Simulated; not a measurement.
# Charge state 0 of P_F in LiF (Fm-3m)

How does the lattice of LiF (Fm-3m) respond to P_F at charge 0, and which states lie at the filling edge? The model is a cell of 54 host atoms with 1 F taken out and 1 P put in.

Program: an electronic-structure code. Level of theory: plane-wave PAW DFT, PBEsol; relaxation and single points of a defect supercell. Results are calculated unless marked as measured.

## 1. Starting point

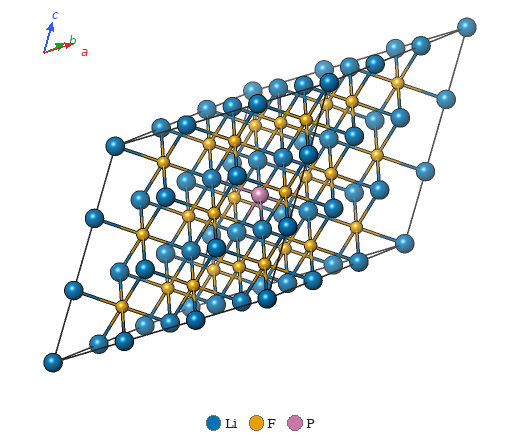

Start, viewed slightly off an axis; lithium blue, fluorine orange, phosphorus pink. Bonds to atoms that aren't drawn are left out. Some periodic images of atoms are drawn too.

The cell holds 54 atoms: 27 Li, 26 F and 1 P. Cell: a = 8.499 Å, b = 8.499 Å, c = 8.499 Å, α = 60.0°, β = 60.0°, γ = 60.0°. It derives from LiF (space group Fm-3m). Nearest the centre at fractional (0.500, 0.500, 0.500): P28 at 0.00 Å, Li29 at 2.00 Å, Li35 at 2.00 Å, Li51 at 2.00 Å, Li47 at 2.00 Å, Li45 at 2.00 Å, Li33 at 2.00 Å, F12 at 2.83 Å.

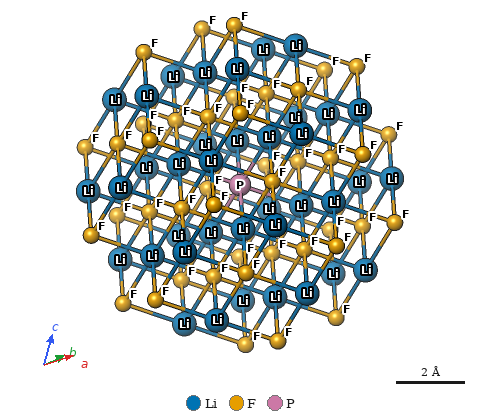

The atoms within 5 Å of the centre.

Screening for the image-charge correction: ε∞ = 2.09, ε0 = 9.46, from a response run on this crystal (DFPT, PBEsol) at that run's own cell.

The cell's shortest repeat is 8.5 Å.

Spin is on, and the cell's moment is fixed at 2 μB.

## 2. Geometry, PBEsol

Each atom starts 0.05 Å or so off its site in a random direction: a symmetric start keeps its symmetry, and would miss off-centre moves and Jahn–Teller distortions. Forces are taken at one point at (¼, ¼, ¼). The moment is locked at 2 μB to get this spin state; other moments, where tried, are runs of their own.

File q0_M2.relax/input.yaml:

```yaml
crystal:
  lattice:
    - [0.0, 6.00988155, 6.00988155]
    - [6.00988155, 0.0, 6.00988155]
    - [6.00988155, 6.00988155, 0.0]
  atoms:
    - { symbol: Li, position: [0.0, 0.0, 0.0] }
    - { symbol: F, position: [0.16666667, 0.16666667, 0.16666667] }
    - { symbol: Li, position: [0.0, 0.0, 0.33333333] }
    - { symbol: F, position: [0.16666667, 0.16666667, 0.5] }
    - { symbol: Li, position: [0.0, 0.0, 0.66666667] }
    - { symbol: F, position: [0.16666667, 0.16666667, 0.83333333] }
    - { symbol: Li, position: [0.0, 0.33333333, 0.0] }
    - { symbol: F, position: [0.16666667, 0.5, 0.16666667] }
    - { symbol: Li, position: [0.0, 0.33333333, 0.33333333] }
    - { symbol: F, position: [0.16666667, 0.5, 0.5] }
    - { symbol: Li, position: [0.0, 0.33333333, 0.66666667] }
    - { symbol: F, position: [0.16666667, 0.5, 0.83333333] }
    - { symbol: Li, position: [0.0, 0.66666667, 0.0] }
    - { symbol: F, position: [0.16666667, 0.83333333, 0.16666667] }
    - { symbol: Li, position: [0.0, 0.66666667, 0.33333333] }
    - { symbol: F, position: [0.16666667, 0.83333333, 0.5] }
    - { symbol: Li, position: [0.0, 0.66666667, 0.66666667] }
    - { symbol: F, position: [0.16666667, 0.83333333, 0.83333333] }
    - { symbol: Li, position: [0.33333333, 0.0, 0.0] }
    - { symbol: F, position: [0.5, 0.16666667, 0.16666667] }
    - { symbol: Li, position: [0.33333333, 0.0, 0.33333333] }
    - { symbol: F, position: [0.5, 0.16666667, 0.5] }
    - { symbol: Li, position: [0.33333333, 0.0, 0.66666667] }
    - { symbol: F, position: [0.5, 0.16666667, 0.83333333] }
    - { symbol: Li, position: [0.33333333, 0.33333333, 0.0] }
    - { symbol: F, position: [0.5, 0.5, 0.16666667] }
    - { symbol: Li, position: [0.33333333, 0.33333333, 0.33333333] }
    - { symbol: P, position: [0.5, 0.5, 0.5] }
    - { symbol: Li, position: [0.33333333, 0.33333333, 0.66666667] }
    - { symbol: F, position: [0.5, 0.5, 0.83333333] }
    - { symbol: Li, position: [0.33333333, 0.66666667, 0.0] }
    - { symbol: F, position: [0.5, 0.83333333, 0.16666667] }
    - { symbol: Li, position: [0.33333333, 0.66666667, 0.33333333] }
    - { symbol: F, position: [0.5, 0.83333333, 0.5] }
    - { symbol: Li, position: [0.33333333, 0.66666667, 0.66666667] }
    - { symbol: F, position: [0.5, 0.83333333, 0.83333333] }
    - { symbol: Li, position: [0.66666667, 0.0, 0.0] }
    - { symbol: F, position: [0.83333333, 0.16666667, 0.16666667] }
    - { symbol: Li, position: [0.66666667, 0.0, 0.33333333] }
    - { symbol: F, position: [0.83333333, 0.16666667, 0.5] }
    - { symbol: Li, position: [0.66666667, 0.0, 0.66666667] }
    - { symbol: F, position: [0.83333333, 0.16666667, 0.83333333] }
    - { symbol: Li, position: [0.66666667, 0.33333333, 0.0] }
    - { symbol: F, position: [0.83333333, 0.5, 0.16666667] }
    - { symbol: Li, position: [0.66666667, 0.33333333, 0.33333333] }
    - { symbol: F, position: [0.83333333, 0.5, 0.5] }
    - { symbol: Li, position: [0.66666667, 0.33333333, 0.66666667] }
    - { symbol: F, position: [0.83333333, 0.5, 0.83333333] }
    - { symbol: Li, position: [0.66666667, 0.66666667, 0.0] }
    - { symbol: F, position: [0.83333333, 0.83333333, 0.16666667] }
    - { symbol: Li, position: [0.66666667, 0.66666667, 0.33333333] }
    - { symbol: F, position: [0.83333333, 0.83333333, 0.5] }
    - { symbol: Li, position: [0.66666667, 0.66666667, 0.66666667] }
    - { symbol: F, position: [0.83333333, 0.83333333, 0.83333333] }
  host:
    repeats: [3, 3, 3]
    atoms:
      - { symbol: Li, position: [0.0, 0.0, 0.0] }
      - { symbol: F, position: [0.5, 0.5, 0.5] }
basis:
  ecutwfc: 420
  xc_grid: 2
hamiltonian:
  xc: pbesol
  pseudopotentials: { kind: paw, paw: { folder: soft_1 }, xc_functional: pbe }
kpoints:
  mp_grid: { grid: [1, 1, 1], shift: [0.25, 0.25, 0.25] }
magnetization:
  spin_polarized: true
  initial_magnetization: 2
  spin_locking: { lock_magnetization: hard }
scf:
  occupations: { method: fixed }
  max_iter: 100
output:
  forces: true
  charged_corrections:
    epsilon: 2.09
    static_epsilon: 9.46
    defect_position: [0.5, 0.5, 0.5]
relax:
  f_tol: 0.02
  max_steps: 80
  random_displacement: { amplitude: 0.05, seed: 641 }
checkpoint:
  write: "../q0_M2.relax.run"
  compress: false
  write_wavefunctions: true
  write_every: 100000
```

Command:

```sh
> dft run input.yaml --threads 4 --pin off --max-ram 7536MiB --backend cpu --events-out ev --progress --plain --runs-dir out
```

Numbers of over 12 decimals in the logs are rounded to 6 here.

Output:

```text
[... repeated set-up lines and file paths are left out, and long positions are rounded to six places ...]
Engine: dft, aarch64-unknown-linux-gnu
Pseudopotentials: kind: paw
Pseudopotential: Li, paw, valence charge 3, recommended cutoff 420 eV (normal), soft_1/Li.paw
Pseudopotential: F, paw, valence charge 7, recommended cutoff 420 eV (normal), soft_1/F.paw
Pseudopotential: P, paw, valence charge 5, recommended cutoff 420 eV (normal), soft_1/P.paw
Functional definition: PBEsol
  exchange = pbesol_x
  correlation = pbesol_c
Crystal: 54 atoms, lattice volume = 434.138 Å³
Basis set: ecut = 420 eV, 8441 PW (Γ), exchange–correlation on 120×120×120 points (8 copies of the dense FFT grid, shifted against one another)
Bands: 189, of which v1, the nominal top of the filled ones, is band 134 counted from 1 (133 counted from 0)
Symmetry: 1 space group operations
k-points: 1
Non-local potential: Li, projectors of the file, l = 0: 3, l = 1: 2, l = 2: 1
Non-local potential: F, projectors of the file, l = 0: 2, l = 1: 2, l = 2: 1
Non-local potential: P, projectors of the file, l = 0: 2, l = 1: 2, l = 2: 1
PAW form: soft (Blöchl's): semilocal exchange-correlation on the pseudo side does not see the compensation charge
PAW frozen core: F, regenerated for the run's functional, and the local potential with it (the file was generated under x = pbe(κ = 0.804, μ = 0.219515), c = pbe(β = 0.066725))
PAW frozen core: P, regenerated for the run's functional, and the local potential with it (the file was generated under x = pbe(κ = 0.804, μ = 0.219515), c = pbe(β = 0.066725))
PAW one-centre angular grid: Li, 110 points (default); XC on 64 Gauss nodes
PAW one-centre angular grid: F, 110 points (default); XC on 64 Gauss nodes
PAW one-centre angular grid: P, 110 points (default); XC on 64 Gauss nodes
Initial density: superposition of atomic densities (chi_scale 0.1, normalization cell, long waves kept (reshape's long-wave potential 0.49 eV rms))
Starting moments: Σ|m| = 2 μB on 54 of 54 sites
Initial wavefunctions: pseudopotential atomic-orbital guess
Functional: x = pbesol(κ = 0.804, μ = 0.123457), c = pbesol(β = 0.046)
SCF iter   1: F=—  HF=-27110.416225 eV  |F-HF|=—  |Δ(HF+E_count)|=         —  Δρ=5.28e-2 (↑3.82e-2 ↓5.28e-2)  dr2=5.74e1  dr2_m=6.27e-1  M=2.000 μB ∫|m|=2.031 μB  β_m=0.30  ethr=3.10e-3  ⟨swp⟩=6.0  Hψ=1152  notcnv=0  defer=102
preconditioner: auto → Resta (q_TF=auto, 2.518 Å⁻¹)  ε∞=2.9  [insulator: Δε(μ)=0.025 eV  Ē_g=18.754 eV  n_scr=112 (ndim 8)  ℏωp=26.1 eV  f_vac=0.000  ε∞_Penn≈2.9]
spin=Collinear: Resta preconditioning applied to the charge; magnetization (m = ρ↑ − ρ↓) channel mixes plain (no charge-response kernel on spin).
SCF iter   2: F=—  HF=-27104.707677 eV  |F-HF|=—  |Δ(HF+E_count)|=    5.71e0  Δρ=2.94e-2 (↑2.36e-2 ↓2.94e-2)  dr2=7.85e0  dr2_m=5.64e-1  M=2.000 μB ∫|m|=2.122 μB  β_m=0.35  ethr=3.10e-3  ⟨swp⟩=3.0  Hψ=571  notcnv=0  defer=104
SCF iter   3: F=—  HF=-27105.268728 eV  |F-HF|=—  |Δ(HF+E_count)|=   5.61e-1  Δρ=1.76e-2 (↑1.51e-2 ↓1.76e-2)  dr2=2.59e0  dr2_m=2.37e-1  M=2.000 μB ∫|m|=2.104 μB  β_m=0.49  ethr=2.93e-3  ⟨swp⟩=2.0  Hψ=401  notcnv=0  defer=104
SCF iter   4: F=—  HF=-27105.816626 eV  |F-HF|=—  |Δ(HF+E_count)|=   5.48e-1  Δρ=5.50e-3 (↑4.95e-3 ↓5.50e-3)  dr2=3.28e-1  dr2_m=1.75e-2  M=2.000 μB ∫|m|=2.078 μB  β_m=0.53  ethr=9.65e-4  ⟨swp⟩=2.0  Hψ=483  notcnv=0  defer=104
SCF iter   5: F=—  HF=-27105.863477 eV  |F-HF|=—  |Δ(HF+E_count)|=   4.69e-2  Δρ=1.58e-3 (↑1.34e-3 ↓1.58e-3)  dr2=1.74e-2  dr2_m=2.17e-3  M=2.000 μB ∫|m|=2.069 μB  β_m=0.60  ethr=1.22e-4  ⟨swp⟩=3.0  Hψ=563  notcnv=0  defer=106
SCF iter   6: F=—  HF=-27105.874421 eV  |F-HF|=—  |Δ(HF+E_count)|=   1.09e-2  Δρ=8.01e-4 (↑6.26e-4 ↓8.01e-4)  dr2=3.92e-3  dr2_m=5.70e-4  M=2.000 μB ∫|m|=2.065 μB  β_m=0.71  ethr=6.51e-6  ⟨swp⟩=2.0  Hψ=449  notcnv=0  defer=106
SCF iter   7: F=—  HF=-27105.878251 eV  |F-HF|=—  |Δ(HF+E_count)|=   3.83e-3  Δρ=3.78e-4 (↑1.64e-4 ↓3.78e-4)  dr2=8.47e-4  dr2_m=1.19e-4  M=2.000 μB ∫|m|=2.061 μB  β_m=0.74  ethr=1.46e-6  ⟨swp⟩=2.0  Hψ=505  notcnv=0  defer=106
SCF iter   8: F=—  HF=-27105.878303 eV  |F-HF|=—  |Δ(HF+E_count)|=   5.24e-5  Δρ=2.32e-4 (↑5.83e-5 ↓2.32e-4)  dr2=2.99e-4  dr2_m=5.47e-5  M=2.000 μB ∫|m|=2.060 μB  β_m=0.87  ethr=3.16e-7  ⟨swp⟩=2.0  Hψ=452  notcnv=0  defer=106
SCF iter   9: F=—  HF=-27105.878352 eV  |F-HF|=—  |Δ(HF+E_count)|=   4.94e-5  Δρ=1.32e-4 (↑5.70e-5 ↓1.32e-4)  dr2=1.02e-4  dr2_m=1.50e-5  M=2.000 μB ∫|m|=2.060 μB  β_m=0.93  ethr=1.11e-7  ⟨swp⟩=2.5  Hψ=585  notcnv=0  defer=106
SCF iter  10: F=—  HF=-27105.878375 eV  |F-HF|=—  |Δ(HF+E_count)|=   2.28e-5  Δρ=7.31e-5 (↑5.28e-5 ↓7.31e-5)  dr2=3.78e-5  dr2_m=2.86e-6  M=2.000 μB ∫|m|=2.060 μB  β_m=0.85  ethr=3.79e-8  ⟨swp⟩=2.5  Hψ=585  notcnv=0  defer=106
SCF iter  11: F=—  HF=-27105.878374 eV  |F-HF|=—  |Δ(HF+E_count)|=   1.03e-6  Δρ=2.62e-5 (↑1.71e-5 ↓2.62e-5)  dr2=5.33e-6  dr2_m=4.95e-7  M=2.000 μB ∫|m|=2.060 μB  β_m=0.92  ethr=3.73e-9  ⟨swp⟩=2.5  Hψ=1195  notcnv=0
SCF iter  12: F=-27105.878375 eV  HF=-27105.878375 eV  |F-HF|=2.22e-7  |Δ(HF+E_count)|=   1.09e-6  Δρ=9.27e-6 (↑5.73e-6 ↓9.27e-6)  dr2=5.92e-7  dr2_m=6.84e-8  M=2.000 μB ∫|m|=2.060 μB  ethr=1.99e-9  ⟨swp⟩=4.0  Hψ=899  notcnv=0
SCF 1 converged in 12 iterations: F = -27105.878375 eV  dr2 = 5.92e-7
  greatest PAW one-centre occupation: 1.000 electrons in one spin orbital (limit 2), on the Li atom at site 46 (counted from 0), in its partial waves of l = 0
relax step   1: F+E_penalty+E_count = -27105.87837506 eV  Δ(F+E_penalty+E_count) = +0.000e0 eV  max|allowed force component| = 3.237e0 eV/Å  Δτ_max = 0.0000 Å  (12 SCF iters, dr2 threshold 1.00e-5 eV, accepted)
[... the SCF cycles and remarks between the steps are left out from here to the last step ...]
relax step   2: F+E_penalty+E_count = -27107.35233453 eV  Δ(F+E_penalty+E_count) = -1.474e0 eV  max|allowed force component| = 1.816e0 eV/Å  Δτ_max = 0.1013 Å  (8 SCF iters, dr2 threshold 1.00e-4 eV, accepted)
relax step   3: F+E_penalty+E_count = -27108.10093560 eV  Δ(F+E_penalty+E_count) = -7.486e-1 eV  max|allowed force component| = 8.473e-1 eV/Å  Δτ_max = 0.2000 Å  (6 SCF iters, dr2 threshold 1.00e-4 eV, accepted)
relax step   4: F+E_penalty+E_count = -27108.38849588 eV  Δ(F+E_penalty+E_count) = -2.876e-1 eV  max|allowed force component| = 1.460e-1 eV/Å  Δτ_max = 0.0880 Å  (6 SCF iters, dr2 threshold 1.00e-4 eV, accepted)
relax step   5: F+E_penalty+E_count = -27108.39465410 eV  Δ(F+E_penalty+E_count) = -6.158e-3 eV  max|allowed force component| = 1.151e-1 eV/Å  Δτ_max = 0.1105 Å  (9 SCF iters, dr2 threshold 1.33e-6 eV, accepted)
relax step   6: F+E_penalty+E_count = -27108.41876253 eV  Δ(F+E_penalty+E_count) = -2.411e-2 eV  max|allowed force component| = 2.748e-2 eV/Å  Δτ_max = 0.0566 Å  (8 SCF iters, dr2 threshold 8.27e-7 eV, accepted)
SCF iter   1: F=—  HF=-27108.418751 eV  |F-HF|=—  |Δ(HF+E_count)|=         —  Δρ=2.81e-4 (↑2.35e-4 ↓2.81e-4)  dr2=4.43e-4  dr2_m=8.09e-6  M=2.000 μB ∫|m|=2.064 μB  β_m=0.30  ethr=2.09e-6  ⟨swp⟩=4.5  Hψ=670  notcnv=0  defer=106
SCF iter   2: F=—  HF=-27108.418821 eV  |F-HF|=—  |Δ(HF+E_count)|=   7.07e-5  Δρ=2.00e-4 (↑1.66e-4 ↓2.00e-4)  dr2=2.31e-4  dr2_m=4.61e-6  M=2.000 μB ∫|m|=2.064 μB  β_m=0.65  ethr=1.65e-7  ⟨swp⟩=1.0  Hψ=394  notcnv=0  defer=105
SCF iter   3: F=—  HF=-27108.418898 eV  |F-HF|=—  |Δ(HF+E_count)|=   7.64e-5  Δρ=3.20e-5 (↑2.61e-5 ↓3.20e-5)  dr2=9.48e-6  dr2_m=3.92e-7  M=2.000 μB ∫|m|=2.064 μB  β_m=0.61  ethr=8.62e-8  ⟨swp⟩=2.0  Hψ=510  notcnv=0  defer=99
SCF iter   4: F=—  HF=-27108.419468 eV  |F-HF|=—  |Δ(HF+E_count)|=   5.70e-4  Δρ=1.40e-5 (↑8.73e-6 ↓1.40e-5)  dr2=1.19e-6  dr2_m=1.74e-7  M=2.000 μB ∫|m|=2.064 μB  β_m=0.81  ethr=3.54e-9  ⟨swp⟩=2.0  Hψ=489  notcnv=0  defer=99
SCF iter   5: F=—  HF=-27108.419469 eV  |F-HF|=—  |Δ(HF+E_count)|=   5.86e-7  Δρ=5.41e-6 (↑2.39e-6 ↓5.41e-6)  dr2=1.68e-7  dr2_m=3.03e-8  M=2.000 μB ∫|m|=2.064 μB  β_m=0.90  ethr=4.44e-10  ⟨swp⟩=2.5  Hψ=587  notcnv=0  defer=98
iter 6 did not close the SCF: its close was put off for a magnetic moment that had not settled (scf_convergence_deferred on its scf_iter line)
SCF iter   6: F=-27108.419469 eV  HF=-27108.419469 eV  |F-HF|=5.68e-8  |Δ(HF+E_count)|=   7.58e-8  Δρ=3.01e-6 (↑2.71e-6 ↓3.01e-6)  dr2=7.45e-8  dr2_m=2.28e-9  M=2.000 μB ∫|m|=2.064 μB  β_m=0.78  ethr=3.73e-11  ⟨swp⟩=4.5  Hψ=930  notcnv=0
SCF iter   7: F=-27108.419469 eV  HF=-27108.419469 eV  |F-HF|=6.15e-10  |Δ(HF+E_count)|=   1.55e-8  Δρ=7.30e-7 (↑5.64e-7 ↓7.30e-7)  dr2=4.53e-9  dr2_m=3.24e-10  M=2.000 μB ∫|m|=2.064 μB  ethr=2.78e-11  ⟨swp⟩=1.5  Hψ=964  notcnv=0
SCF 7 converged in 7 iterations: F = -27108.419469 eV  dr2 = 4.53e-9
relax step   7: F+E_penalty+E_count = -27108.41946876 eV  Δ(F+E_penalty+E_count) = -7.062e-4 eV  max|allowed force component| = 1.119e-2 eV/Å  Δτ_max = 0.0055 Å  (7 SCF iters, accepted)
NSCF: frozen V_eff on 1 k-points
the band table was solved once a step of the walk had ended and its energy, with any forces and stress, was formed, with the checks that follow a solve (1827 applications of the Hamiltonian). They found nothing against the state; [...]
SCF converged after 7 iterations
Stability checked in part: among states of this total moment the steps that led to this state did not find it unstable. No probe was made; neither looks for a lower state of another moment (fixed_total_moment; see scf.lower_state_search)
Magnetization: 2.0000 μB (135.0000 up, 133.0000 down)
Absolute magnetization: 2.0640 μB (∫|ρ↑−ρ↓|, with the PAW one-centre terms)
Spin contamination: 0.0043 ħ² per cell (⟨S²⟩ above its minimum at these occupations)
Per-site moments (μB) at R_I (Å): [(6.853778669136653e-6, 0.806261), (-0.000190401, 0.820386), (0.000126263, 0.807304), [... 51 left out ...]
Free energy (F): -27108.419469 eV
Harris-Foulkes:  -27108.419469 eV  (|F-HF|=6.15e-10)
Internal energy: -27108.419469 eV  (E = F + TS)
E sigma→0 (E₀):  -27108.419469 eV
Fermi energy:    5.702632 (↑ 5.157489, ↓ 5.702632) eV
--- Per-component energies (eV) ---
  E_band       = -3033.027723
  E_kinetic    = 5708.731310
  E_local      = -17218.938986  (includes V_loc(G=0)·N_el)
  E_nonlocal   = 1790.513261
  E_hartree    = 5999.506905
  E_xc         = -2317.263473
  E_vxc        = -2961.736846  (∫ρ·V_xc dr)
  E_paw        = -6311.704607  (= ΣΔE_a)
  E_vpaw       = -2350.633112  (= ΣTr[D̂ρ^β])
  E_aug_tail   = 0.025626  (compensation charges beyond the density's cutoff)
  E_ewald      = -14760.439110
  E_core_change = 1.149605  (= ΣΔE_core)
  E_smearing   = -0.000000  (= −TS)
  E_closure    = -0.000000  (closes the sum)
  Σ components = -27108.419469   (vs F -27108.419469, Δ=0.00e0)
--- Forces (eV/Å), atoms counted from 1 ---
  atom   1  Li     0.00164620     0.00239056    -0.00243320
  atom   2  F      0.00385391    -0.00100023    -0.00072391
  [... 7 atoms left out ...]
  atom  10  F      0.00247940    -0.00149668     0.00108084
  [... 13 atoms left out ...]
  atom  24  F      0.00403450    -0.00406465     0.00691734
  [... 3 atoms left out ...]
  atom  28  P      0.00205532    -0.00626844     0.00227561
  atom  29  Li     0.00164746     0.00236070    -0.00261910
  [... 2 atoms left out ...]
  atom  32  F     -0.00390971    -0.00089734    -0.00668098
  atom  33  Li    -0.00194200    -0.00517004     0.00677450
  [... 1 atom left out ...]
  atom  35  Li     0.00421915     0.00310447     0.01119334
  [... 9 atoms left out ...]
  atom  45  Li    -0.00489724    -0.00263725    -0.00433545
  [... 1 atom left out ...]
  atom  47  Li    -0.00588618     0.00419657    -0.00801985
  [... 3 atoms left out ...]
  atom  51  Li     0.00269671     0.00730037     0.00486184
  [... 3 atoms left out ...]
  max |Σ_I F_I| component: 3.43e-5 eV/Å
--- Band table (eV) ---
  k-point 0 ↑: bands = ["-38.9145", "-38.8921", "-38.8906", "-38.8772", [... 181 left out ...] "18.6157", "18.8261", "18.8378", "18.8965"]
  k-point 0 ↓: bands = ["-38.9127", "-38.8920", "-38.8899", "-38.8766", [... 181 left out ...] "18.6209", "18.9116", "18.9244", "18.9616"]
--- Relaxed structure (7 steps of the walk, 7 accepted, 0 SCFs on fresh bases) ---
  F+E_penalty+E_count = -27108.41946876 eV   max|allowed force component| = 1.119e-2 eV/Å
  atoms:
    - { symbol: Li, position: [0.000139, 0.000626, -0.000569] }
    - { symbol: F, position: [0.166032, 0.166410, 0.165385] }
    [... 7 atoms left out ...]
    - { symbol: F, position: [0.154124, 0.499567, 0.498635] }
    [... 13 atoms left out ...]
    - { symbol: F, position: [0.499834, 0.162048, 0.838097] }
    [... 3 atoms left out ...]
    - { symbol: P, position: [0.500399, 0.499943, 0.499932] }
    - { symbol: Li, position: [0.312519, 0.312832, 0.671976] }
    [... 2 atoms left out ...]
    - { symbol: F, position: [0.500411, 0.838949, 0.161406] }
    - { symbol: Li, position: [0.312046, 0.672759, 0.312919] }
    [... 1 atom left out ...]
    - { symbol: Li, position: [0.325609, 0.687625, 0.687703] }
    [... 9 atoms left out ...]
    - { symbol: Li, position: [0.673541, 0.313109, 0.311680] }
    [... 1 atom left out ...]
    - { symbol: Li, position: [0.687736, 0.329347, 0.687167] }
    [... 3 atoms left out ...]
    - { symbol: Li, position: [0.686833, 0.688899, 0.325659] }
    [... 3 atoms left out ...]
```

The job ended after 57 s (4 threads of Arm Neoverse V1, shared host; peak memory 1.2 GiB; 3.7 min of CPU time).

(Continued in part 2 of 2.)

[Logs are printed without paths, hosts, clocks, repeated set-up lines and the standing remarks that a program may print on its own settings, such as how far it seeks lower states.]

[Hosts, paths, dates, database ids (printed as entryN), source tags and the programs' standing remarks are cut or masked in the printed files.]

[A defect's name tells the site on which it was built; relaxed atoms can leave that site.]

[For some hosts the program warned that the k-mesh of the response run may be too coarse for force constants and the static dielectric constant; such warnings are not shown here.]
